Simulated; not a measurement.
# GeH2+ (doublet): inputs that go wrong at distance Ge1–H2 = 1.681 Å

2 inputs are run for GeH2+ (doublet) as typed; the log has to tell whether the result can be used and what must change.

The runs use an electronic-structure code, Gaussian basis; the settings change from run to run.

20 further runs of the same task are left out: 2 for a known fault of the program, 15 that didn't finish, 3 set aside as unsound or not needed.

## 1. What is computed

The geometry derives from a PBE0/def2-TZVP stationary point (not a proven minimum). One bond is set to the value named and the two fragments are kept rigid. No spin-orbit coupling is included. The filled d shell of Ge may be among the frozen orbitals whatever the setting's name suggests; the logs give the count.

3 atoms, charge 1, spin multiplicity 2.

Atoms are counted from 1 here; the program's logs count them from 0.

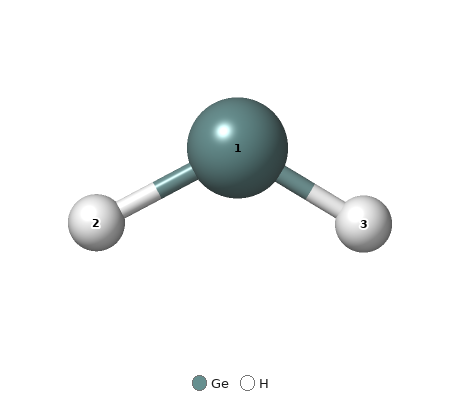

The structure; germanium teal, hydrogen white; atoms are numbered from 1 in the order of the file.

## 2. Input 1

The input, in.yaml:

```yaml
crystal:
  periodic: [false, false, false]
  atoms:
    - {symbol: Ge, position_ang: [0.000000, -0.021521, 0.001520]}
    - {symbol: H, position_ang: [0.000000, 0.807395, -1.460896]}
    - {symbol: H, position_ang: [0.000000, 0.743599, 1.351382]}
basis:
  gaussian: {orbitals: aug-cc-pVDZ}
total_charge: 1
magnetization: {spin_polarized: false, initial_magnetization: 1}
correlation: {active_space: {ras: {orbitals: [2, 1, 37], electrons: 5, max_holes: 2, max_particles: 2}, fixed_orbitals: true}}
scf: {lower_state_search: off}
frozen_core: true
```

On the command line:

```sh
> dft run in.yaml --threads 1 --pin off --events-out ev --progress --plain --max-ram 2393MiB
```

Standard output:

```text
Error: YAML parse error: error: line 13 column 1: unknown field `frozen_core`, expected one of crystal, accuracy, basis, kpoints, hamiltonian, magnetization, projection, total_charge, correlation, batch, efield, external_charges, scf, relax, neb, saddle, md, ramp, phonons, dielectric, real_time, elastic, magnetic_configurations, gw, evaluate, workflow, output, checkpoint, execution
  --> <input>:13:1
   |
11 | correlation: {active_space: {ras: {orbitals: [2, 1, 37], electron…
12 | scf: {lower_state_search: off}
13 | frozen_core: true
   | ^ unknown field `frozen_core`, expected one of crystal, accuracy, basis, kpoints, hamiltonian, magnetization, projection, total_charge, correlation, batch, efield, external_charges, scf, relax, neb, saddle, md, ramp, phonons, dielectric, real_time, elastic, magnetic_configurations, gw, evaluate, workflow, output, checkpoint, execution
```

Wall time 0.07 s (1 thread of AMD EPYC, shared host).

**Diagnosis.** The run was refused. The input holds a key that the program doesn't read here. Fix: remove it or spell it as the reference does.

## 3. Input 2

The input, in.yaml:

```yaml
crystal:
  periodic: [false, false, false]
  atoms:
    - {symbol: Ge, position_ang: [0.000000, -0.021521, 0.001520]}
    - {symbol: H, position_ang: [0.000000, 0.807395, -1.460896]}
    - {symbol: H, position_ang: [0.000000, 0.743599, 1.351382]}
basis:
  gaussian: {orbitals: cc-pVDZ}
total_charge: 1
magnetization: {spin_polarized: false, initial_magnetization: 9}
correlation: {method: mp2, electrons: all}
output: {forces: true}
```

The command is unchanged.

Standard output, cut to the lines that bear on the results:

```text
Functional definition: HF
  name "HF"
  cite "Fock, Z. Phys. 61, 126 (1930) doi:10.1007/BF01340294"
  parent pbe
[...]
414 factors; integrals over basis functions are off by at most 1.2e-3 eV
[...]
mean field -56389.36992297 eV, -2072.2711225816 hartree, gradient 2.7e-6 eV, S^2 24.750000; 22 other end points of the search recorded, 0 dependent functions left out
[...]
reference -56389.36992297 eV, -2072.2711225816 hartree; 21, 12 occupied and 16, 25 virtual orbitals, 414 factors
second order -0.69637317 eV of doubles, -0.00762006 eV of singles
[...]
Total energy: -56390.07391621 eV, -2072.2969938559 hartree
Atom 0 at     0.000000    -0.021521     0.001520 Å, force    -0.000000   -10.097883    -2.845810 eV/Å
Atom 1 at     0.000000     0.807395    -1.460896 Å, force    -0.000000     4.239332    -7.348701 eV/Å
Atom 2 at     0.000000     0.743599     1.351382 Å, force     0.000000     5.858551    10.194512 eV/Å
Dipole moment:     0.000000    -0.318174    -0.034761 e Å
```

Run time: 64 s. Hardware: 1 thread of AMD EPYC, shared host.

Diagnosis: The run converged, which proves nothing about the input. Far too many unpaired electrons are asked for. Its energy belongs to the state of multiplicity 10, not to the doublet that was meant. To mend it, set initial_magnetization to that of the wanted state.

## 4. Summary

| input | level | ended | cause | time |
| --- | --- | --- | --- | --- |
| 1 | CISD/aug-cc-pVDZ | refused | the input holds a key that the program doesn't read here | 0.07 s |
| 2 | MP2 on ROHF/cc-pVDZ | converged | far too many unpaired electrons are asked for | 64 s |

1 refused, 1 converged. The input that converges on a wrong geometry or spin is the dangerous one: no error points at it, so geometry and ⟨S²⟩ have to be checked.
